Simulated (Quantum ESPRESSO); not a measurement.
# Near-edge structure at the B K edge of BAs (F-43m)

Aim: the near-edge shape at the B K edge of BAs (F-43m), and what the core hole does to it.

Program: Quantum ESPRESSO 7.5. Level of theory: X-ray absorption near-edge structure, plane-wave PAW PBE, one-electron final states by a Lanczos continued fraction. Results are calculated unless marked as measured.

### Step 1. Set-up

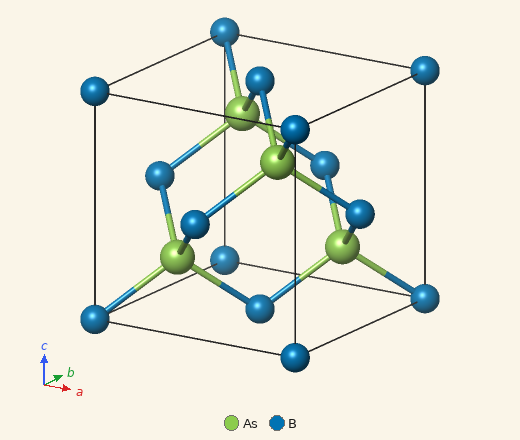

The starting structure, seen from a free direction (arsenic green, boron blue). This picture shows the conventional cell, with its axes. Bonds to atoms that aren't drawn are left out. Some periodic images of atoms are drawn too.

Structure file:

```cif
data_structure
_symmetry_space_group_name_H-M 'P 1'
_symmetry_Int_Tables_number 1
_cell_length_a 3.3778
_cell_length_b 3.3778
_cell_length_c 3.3778
_cell_angle_alpha 60.000
_cell_angle_beta 60.000
_cell_angle_gamma 60.000
_cell_volume 27.25
loop_
_atom_site_label
_atom_site_type_symbol
_atom_site_fract_x
_atom_site_fract_y
_atom_site_fract_z
_atom_site_occupancy
As1 As 0.75000 0.75000 0.75000 1
B2 B 0.00000 0.00000 0.00000 1
```

### Step 2. The field without a hole

A plain self-consistent run shows whether there is a gap, which decides the set-up of the core-hole run.

The PAW data sets are made with ld1.x, with reconstruction data.

Contents of scf.in:

```
&control
   calculation='scf', prefix='x', pseudo_dir='../pp', outdir='tmp', tprnfor=.true.
/
&system
   ibrav=0, nat=2, ntyp=2, nbnd=8
   ecutwfc=56, ecutrho=360
   occupations='smearing', smearing='mv', degauss=0.015
/
&electrons
   conv_thr=2.0e-08, electron_maxstep=120
   mixing_beta=0.5
/
ATOMIC_SPECIES
As 1.0 As.pbe-n-kjpaw.UPF
B3 1.0 B.pbe-n-kjpaw.UPF
CELL_PARAMETERS angstrom
  0.00000000 2.38850000 2.38850000
  2.38850000 0.00000000 2.38850000
  2.38850000 2.38850000 0.00000000
ATOMIC_POSITIONS crystal
As   0.75000000 0.75000000 0.75000000
B3   0.00000000 0.00000000 0.00000000
K_POINTS automatic
10 10 10 0 0 0
```

On the command line:

```bash
> OMP_NUM_THREADS=1 mpirun --oversubscribe --bind-to none -np 4 pw.x -nk 4 -in scf.in > scf.out
```

The log of the run:

```text
     [... banner and references ...]
using ibrav=0 with symmetry is DISCOURAGED, use correct ibrav instead

     G-vector sticks info
     --------------------

     Using Slab Decomposition

     bravais-lattice index     =            0
     lattice parameter (alat)  =       6.3832  a.u.
     unit-cell volume          =     183.9087 (a.u.)^3
     number of atoms/cell      =            2
     number of atomic types    =            2
     number of electrons       =         8.00
     number of Kohn-Sham states=            8
     kinetic-energy cutoff     =      56.0000  Ry
     charge density cutoff     =     360.0000  Ry
     scf convergence threshold =      2.0E-08
     mixing beta               =       0.5000
     number of iterations used =            8  plain     mixing
     Exchange-correlation= SLA  PW   PBX  PBC
                           (   1   4   3   4   0   0   0)

     celldm(1)=   6.383210  celldm(2)=   0.000000  celldm(3)=   0.000000
     celldm(4)=   0.000000  celldm(5)=   0.000000  celldm(6)=   0.000000

     crystal axes: (cart. coord. in units of alat)
               a(1) = (   0.000000   0.707107   0.707107 )
               a(2) = (   0.707107   0.000000   0.707107 )
               a(3) = (   0.707107   0.707107   0.000000 )

     reciprocal axes: (cart. coord. in units 2 pi/alat)
               b(1) = ( -0.707107  0.707107  0.707107 )
               b(2) = (  0.707107 -0.707107  0.707107 )
               b(3) = (  0.707107  0.707107 -0.707107 )

     PseudoPot. #1 for As:     Pseudo is Projector augmented-wave + core cor, Zval =  5.0

     ../pp/B.pbe-n-kjpaw.UPF
     Pseudo is Projector augmented-wave + core cor, Zval =  3.0
     Shape of augmentation charge: PSQ
     Using radial grid of 1059 points,  4 beta functions with:
                l(1) =   0
                l(2) =   0
                l(3) =   1
                l(4) =   1
     Q(r) pseudized with 0 coefficients

     atomic species   valence    mass     pseudopotential
     As                5.00     1.00000     As( 1.00)
     B3                3.00     1.00000     B ( 1.00)

     24 Sym. Ops. (no inversion) found

   Cartesian axes

     site n.     atom                  positions (alat units)
         1        As     tau(   1) = (   1.0606602   1.0606602   1.0606602  )
         2        B3     tau(   2) = (   0.0000000   0.0000000   0.0000000  )

     number of k points=    47  Marzari-Vanderbilt smearing, width (Ry)=  0.0150
                       cart. coord. in units 2pi/alat
        k(    1) = (   0.0000000   0.0000000   0.0000000), wk =   0.0020000
        k(    2) = (   0.0707107   0.0707107  -0.0707107), wk =   0.0160000
        k(    3) = (   0.1414214   0.1414214  -0.1414214), wk =   0.0160000
        k(    4) = (   0.2121320   0.2121320  -0.2121320), wk =   0.0160000
        k(    5) = (   0.2828427   0.2828427  -0.2828427), wk =   0.0160000
[...]
k(   45) = (  -0.1414214  -0.4242641   0.7071068), wk =   0.0480000
        k(   46) = (  -0.0707107  -0.3535534   0.6363961), wk =   0.0480000
        k(   47) = (  -0.7071068   0.2828427   0.0000000), wk =   0.0240000

     Dense  grid:    21187 G-vectors     FFT dimensions: (  40,  40,  40)

     Smooth grid:    10417 G-vectors     FFT dimensions: (  32,  32,  32)

     Initial potential from superposition of free atoms

     starting charge       7.9995, renormalised to       8.0000
     Starting wfcs are    8 randomized atomic wfcs
     Checking if some PAW data can be deallocated...

     per-process dynamical memory:    21.7 Mb

     Self-consistent Calculation

     iteration #  1     ecut=    56.00 Ry     beta= 0.50
     Davidson diagonalization with overlap
     ethr =  1.00E-02,  avg # of iterations =  3.1

     total energy              =    -187.42473261 Ry
     estimated scf accuracy    <       0.15278211 Ry

     iteration #  2     ecut=    56.00 Ry     beta= 0.50
[...]
estimated scf accuracy    <       0.00000007 Ry

     iteration #  7     ecut=    56.00 Ry     beta= 0.50
     Davidson diagonalization with overlap
     ethr =  8.48E-10,  avg # of iterations =  2.1

     WARNING: integrated charge=     8.00000179, expected=     8.00000000

     total energy              =    -187.45283900 Ry
     estimated scf accuracy    <       0.00000002 Ry

     iteration #  8     ecut=    56.00 Ry     beta= 0.50
     Davidson diagonalization with overlap
     ethr =  2.59E-10,  avg # of iterations =  1.0

     End of self-consistent calculation

          k = 0.0000 0.0000 0.0000 (  1291 PWs)   bands (ev):

    -6.7490   8.6435   8.6435   8.6435  11.9486  11.9486  11.9486  13.4309

          k = 0.0707 0.0707-0.0707 (  1303 PWs)   bands (ev):

    -6.5850   7.2480   8.3439   8.3439  12.1029  12.3484  12.3484  14.3159

          k = 0.1414 0.1414-0.1414 (  1324 PWs)   bands (ev):

    -6.1013   4.8826   7.7741   7.7741  11.8910  13.0686  13.0686  15.9706

          k = 0.2121 0.2121-0.2121 (  1314 PWs)   bands (ev):

    -5.3349   2.5938   7.2718   7.2718  11.6136  13.4656  13.4656  17.2645

          k = 0.2828 0.2828-0.2828 (  1299 PWs)   bands (ev):

    -4.4194   0.7234   6.9506   6.9506  11.4244  13.4820  13.4820  17.6979

          k =-0.3536-0.3536 0.3536 (  1308 PWs)   bands (ev):

[...]
k = 0.1414-0.0000 0.0000 (  1299 PWs)   bands (ev):

[...]
k = 0.2121 0.0707-0.0707 (  1309 PWs)   bands (ev):

[...]
k =-0.2828-0.4243 0.4243 (  1307 PWs)   bands (ev):

[...]
k =-0.2121-0.3536 0.3536 (  1297 PWs)   bands (ev):

[...]
k =-0.1414-0.2828 0.2828 (  1309 PWs)   bands (ev):

[...]
k =-0.0707-0.2121 0.2121 (  1306 PWs)   bands (ev):

[...]
k = 0.0000-0.1414 0.1414 (  1311 PWs)   bands (ev):

[...]
k = 0.2828-0.0000 0.0000 (  1307 PWs)   bands (ev):

[...]
k = 0.0000-0.2828 0.2828 (  1326 PWs)   bands (ev):

[...]
k = 0.4950 0.0707-0.0707 (  1297 PWs)   bands (ev):

[...]
k = 0.5657-0.0000 0.0000 (  1290 PWs)   bands (ev):

[...]
k = 0.0000-0.5657 0.5657 (  1296 PWs)   bands (ev):

[...]
k =-0.7071 0.0000 0.0000 (  1298 PWs)   bands (ev):

[...]
k = 0.2828 0.1414 0.0000 (  1313 PWs)   bands (ev):

[...]
k = 0.3536 0.2121-0.0707 (  1309 PWs)   bands (ev):

[...]
k = 0.4243 0.1414-0.0000 (  1302 PWs)   bands (ev):

[...]
k = 0.0000-0.2828 0.4243 (  1299 PWs)   bands (ev):

[...]
k =-0.0000-0.4243 0.5657 (  1290 PWs)   bands (ev):

[...]
k =-0.7071 0.1414 0.0000 (  1298 PWs)   bands (ev):

[...]
k =-0.1414-0.4243 0.7071 (  1294 PWs)   bands (ev):

    -3.0404   1.0166   3.1856   4.4898  13.0989  14.0217  14.8191  18.4065

          k =-0.0707-0.3536 0.6364 (  1300 PWs)   bands (ev):

    -2.6297   0.6533   2.9551   4.1500  13.4187  14.4277  15.6289  16.7550

          k =-0.7071 0.2828 0.0000 (  1294 PWs)   bands (ev):

    -2.4217   0.5245   3.3014   3.5378  13.2040  13.5635  16.5339  16.6597

     the Fermi energy is     9.3490 ev

     WARNING: integrated charge=     8.00000179, expected=     8.00000000

!    total energy              =    -187.45283900 Ry
     total all-electron energy =     -4571.659546 Ry
     estimated scf accuracy    <          6.2E-10 Ry
     smearing contrib. (-TS)   =       0.00000002 Ry
     internal energy E=F+TS    =    -187.45283902 Ry

     The total energy is F=E-TS. E is the sum of the following terms:
     one-electron contribution =       7.01579399 Ry
     hartree contribution      =       1.24160307 Ry
     xc contribution           =     -14.47958535 Ry
     ewald contribution        =     -19.93341868 Ry
     one-center paw contrib.   =    -161.29723205 Ry

     convergence has been achieved in   8 iterations

     Forces acting on atoms (cartesian axes, Ry/au):

     atom    1 type  1   force =     0.00000000    0.00000000   -0.00000000
     atom    2 type  2   force =     0.00000000   -0.00000000    0.00000000

     Total force =     0.000000     Total SCF correction =     0.000000

     XML data file, charge density, pseudopotentials, collected wavefunctions

=------------------------------------------------------------------------------=
   JOB DONE.
=------------------------------------------------------------------------------=
```

Elapsed: 2.8 s, on 4 MPI ranks of Intel Xeon 6975P-C (Granite Rapids), shared host; peak memory 0.06 GiB; 9.8 s of CPU time.

Absorbing atoms carry a label of their own (element plus a letter or digit), as the spectrum program needs them as separate species.

The mesh shows a gap of 1.17 eV, so the hole is first treated in a charged cell, without the excited electron.

### Step 3. Spectrum without a core hole, B atom 2

Without a hole the spectrum is the empty density of states of the right symmetry on the absorber, weighted by matrix elements. It needs only the small cell and serves as the baseline.

The absorber has 4 As at 2.07 Å (tetrahedral, site symmetry -43m).

Contents of xspectra.in:

```
&input_xspectra
   calculation='xanes_dipole', edge='K'
   prefix='x', outdir='tmp', xiabs=2, xe0=9.2276
   xonly_plot=.false., x_save_file='xanes.sav'
   xniter=3000, xcheck_conv=20, xerror=0.005
   xcoordcrys=.false., xepsilon(1)=1, xepsilon(2)=0, xepsilon(3)=0
/
&plot
   xnepoint=413, xemin=-10, xemax=45, terminator=.true., cut_occ_states=.true.
   xgamma=0.4
/
&pseudos
   filecore='../B.wfc'
/
&cut_occ
   cut_desmooth=0.1, cut_stepl=0.05, cut_stepu=0.05, cut_ierror=1e-5
/
8 8 8 0 0 0
```

On the command line:

```bash
> OMP_NUM_THREADS=1 mpirun --oversubscribe --bind-to none -np 4 xspectra.x -nk 4 -in xspectra.in > xspectra.out
```

The log of the run:

```text
     [... banner and references ...]
Reading input_file

     calculation: xanes_dipole

     xepsilon  [cartesian coordinates]:   1.000000   0.000000   0.000000

     xonly_plot: FALSE
        => complete calculation: Lanczos + spectrum plot

     filecore (core-wavefunction file): ../B.wfc

     main plot parameters:
        cut_occ_states: TRUE
        gamma_mode:  constant
        -> using xgamma [eV]:  0.40
        xemin [eV]: -10.00
        xemax [eV]:  45.00
        xnepoint:  413
        xe0 [eV]:   9.227600 (energy zero read in input file)

[...]
Results of STEP 1 successfully written in x_save_file
     x_save_file name:
     ->  xanes.sav
     x_save_file version:  2

     ... End STEP 1 ...

     ... Begin STEP 2 ...

     The spectrum is calculated using the following parameters:
        xe0 [eV]:    9.2276
        the occupied states are elimintate from the spectrum
        xemin [eV]: -10.00
        xemax [eV]:  45.00
        xnepoint:  413
        constant broadening parameter [eV]:    0.400
        Core level energy [eV]:  -188.0
         (from electron binding energy of neutral atoms in X-ray data booklet)

     Cross-section successfully written in xanes.dat

     ... End STEP 2 ...

                                END JOB XSpectra
```

Wall time 10 s (4 MPI ranks); peak memory 0.08 GiB; 39 s of CPU time.

The B K spectrum, B atom 2, no core hole (energy from the lowest empty level; intensity scaled to a mean of 1 over the first 20 eV; the points at xe0, where the cut of filled states can leave a spike, are interpolated):

```
E (eV)  intensity
  -2.0       0.04
  -0.5       0.10
   1.0       0.39
   2.5       1.17
   4.0       1.22
   5.5       1.33
   7.0       1.28
   8.5       1.28
  10.0       1.32
  11.5       1.30
  13.0       0.77
  14.5       0.97
  16.0       0.86
  17.5       0.43
  19.0       0.59
  20.5       0.65
  22.0       0.77
  23.5       1.04
  25.0       0.92
  26.5       0.87
  28.0       0.79
  29.5       0.65
  31.0       0.79
```

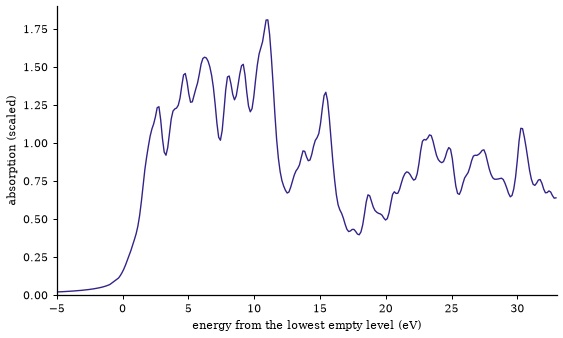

The B K edge, B atom 2, no core hole: main maxima at 6.2, 9.2 and 11.0 eV.

Main maxima below 24 eV (height): 2.8 eV (1.24), 4.8 eV (1.46), 6.2 eV (1.56), 8.1 eV (1.44), 9.2 eV (1.52), 11.0 eV (1.81) and 15.4 eV (1.33). A K edge sees empty p states on the absorber.

### Step 4. Another broadening

The final state's lifetime shortens with energy, so measured features broaden above the edge; the saved Lanczos coefficients are redrawn with a width that grows.

Contents of xspectra_plot.in:

```
&input_xspectra
   calculation='xanes_dipole', edge='K'
   prefix='x', outdir='tmp', xiabs=2, xe0=9.2276
   xonly_plot=.true., x_save_file='xanes.sav'
   xniter=3000, xcheck_conv=20, xerror=0.005
   xcoordcrys=.false., xepsilon(1)=1, xepsilon(2)=0, xepsilon(3)=0
/
&plot
   xnepoint=413, xemin=-10, xemax=45, terminator=.true., cut_occ_states=.true.
   gamma_mode='variable', gamma_energy(1)=4, gamma_energy(2)=25, gamma_value(1)=0.3, gamma_value(2)=2.5
/
&pseudos
   filecore='../B.wfc'
/
&cut_occ
   cut_desmooth=0.1, cut_stepl=0.05, cut_stepu=0.05, cut_ierror=1e-5
/
8 8 8 0 0 0
```

On the command line:

```bash
> OMP_NUM_THREADS=1 xspectra.x -in xspectra_plot.in > xspectra_plot.out
```

The log of the run:

```text
     [... banner and references ...]
Reading input_file
     -------------------------------------------------------------------------

     calculation: xanes_dipole

     xonly_plot: TRUE
        => only the spectrum plot

     main plot parameters:
        cut_occ_states: TRUE
        gamma_mode:  variable
        -> first, constant up to point ( 4.00, 0.30) [eV]
        -> then, linear up to point (25.00, 2.50) [eV]
        -> finally, constant up to xemax
        xemin [eV]: -10.00
        xemax [eV]:  45.00
        xnepoint:  413
[...]
xemin [eV]: -10.00
        xemax [eV]:  45.00
        xnepoint:  413
        energy-dependent broadening parameter:
         -> first, constant up to point ( 4.00, 0.30) [eV]
         -> then, linear up to point (25.00, 2.50) [eV]
         -> finally, constant up to xemax
        Core level energy [eV]:  -188.0
         (from electron binding energy of neutral atoms in X-ray data booklet)

     Cross-section successfully written in xanes.dat

     -------------------------------------------------------------------------
                                END JOB XSpectra
     -------------------------------------------------------------------------
[key lines of the parts left out:]
Fermi level [eV]:   8.6435
```

The job ended after 3.9 s (1 MPI rank; peak memory 0.06 GiB).

With a Lorentzian half width 0.3 eV up to 4 eV, rising linearly to 2.5 eV at 25 eV (counted from xe0, 0.6 eV below the zero used here), the maxima are 2.8 eV (1.39), 4.6 eV (1.43), 6.2 eV (1.47), 9.0 eV (1.33), 10.5 eV (1.37) and 23.7 eV (0.80).

### Step 5. Supercell without a hole, the energy reference

The photon energy needs a difference of total energies, so the cell and mesh of the coming hole run are first run without a hole.

Contents of scf.in:

```
&control
   calculation='scf', prefix='x', pseudo_dir='../pp', outdir='tmp', tprnfor=.true.
/
&system
   ibrav=0, nat=12, ntyp=2, nbnd=28
   ecutwfc=56, ecutrho=360
   occupations='fixed'
/
&electrons
   conv_thr=1.2e-07, electron_maxstep=120
   mixing_beta=0.5
/
ATOMIC_SPECIES
As 1.0 As.pbe-n-kjpaw.UPF
B 1.0 B.pbe-n-kjpaw.UPF
CELL_PARAMETERS angstrom
  -2.38850000 -2.38850000 -4.77700000
  -2.38850000 -2.38850000 4.77700000
  -2.38850000 4.77700000 2.38850000
ATOMIC_POSITIONS crystal
As   0.87500000 0.62500000 0.00000000
As   0.54166667 0.62500000 0.33333333
As   0.37500000 0.12500000 0.00000000
As   0.20833333 0.62500000 0.66666667
As   0.04166667 0.12500000 0.33333333
As   0.70833333 0.12500000 0.66666667
B    0.00000000 0.00000000 0.00000000
B    0.66666667 0.00000000 0.33333333
B    0.50000000 0.50000000 0.00000000
B    0.33333333 0.00000000 0.66666667
B    0.16666667 0.50000000 0.33333333
B    0.83333333 0.50000000 0.66666667
K_POINTS automatic
4 3 4 0 0 0
```

On the command line:

```bash
> OMP_NUM_THREADS=1 mpirun --oversubscribe --bind-to none -np 4 pw.x -nk 4 -in scf.in > scf.out
```

The log of the run:

```text
     [... banner and references ...]
[banner, memory and clock lines left out]
Found identity + ( -0.3333  0.0000  0.3333) symmetry
     This is a supercell, fractional translations are disabled
     using ibrav=0 with symmetry is DISCOURAGED, use correct ibrav instead

     G-vector sticks info

     bravais-lattice index     =            0
     lattice parameter (alat)  =      11.0560  a.u.
     unit-cell volume          =    1103.4524 (a.u.)^3
     number of atoms/cell      =           12
[...]
Forces acting on atoms (cartesian axes, Ry/au):

     atom    1 type  1   force =    -0.00010894   -0.00010894    0.00036600
     atom    2 type  1   force =    -0.00010843   -0.00010797    0.00036661
     atom    3 type  1   force =    -0.00010811   -0.00010811    0.00036712
[...]
atom   11 type  2   force =     0.00010871    0.00010838   -0.00036664
     atom   12 type  2   force =     0.00010838    0.00010871   -0.00036664

     Total force =     0.001377     Total SCF correction =     0.000009

     XML data file, charge density, pseudopotentials, collected wavefunctions
[key lines of the parts left out:]
!    total energy              =   -1124.71660567 Ry
convergence has been achieved in  10 iterations
```

Wall time 17 s (4 MPI ranks); peak memory 0.19 GiB; 67 s of CPU time.

Reference energy: -373203.575 eV with the cores included.

(Continued in part 2 of 3.)

[Banner, clock and machine lines of the logs are left out without a mark of their own.]

[Logs are printed without paths, hosts, clocks, repeated set-up lines and the standing remarks that a program may print on its own settings, such as how far it seeks lower states.]

[Hosts, paths, dates, database ids (printed as entryN), source tags and the programs' standing remarks are cut or masked in the printed files.]

[Lists of maxima count a maximum above −3 eV only where it reaches 4 % of the highest in the window and stands out from its surroundings by 2 % of it (1.5 % where it reaches 55 %); shoulders and weaker maxima are passed over, and of the rest the first, up to two pre-edge ones and the few strongest are named.]
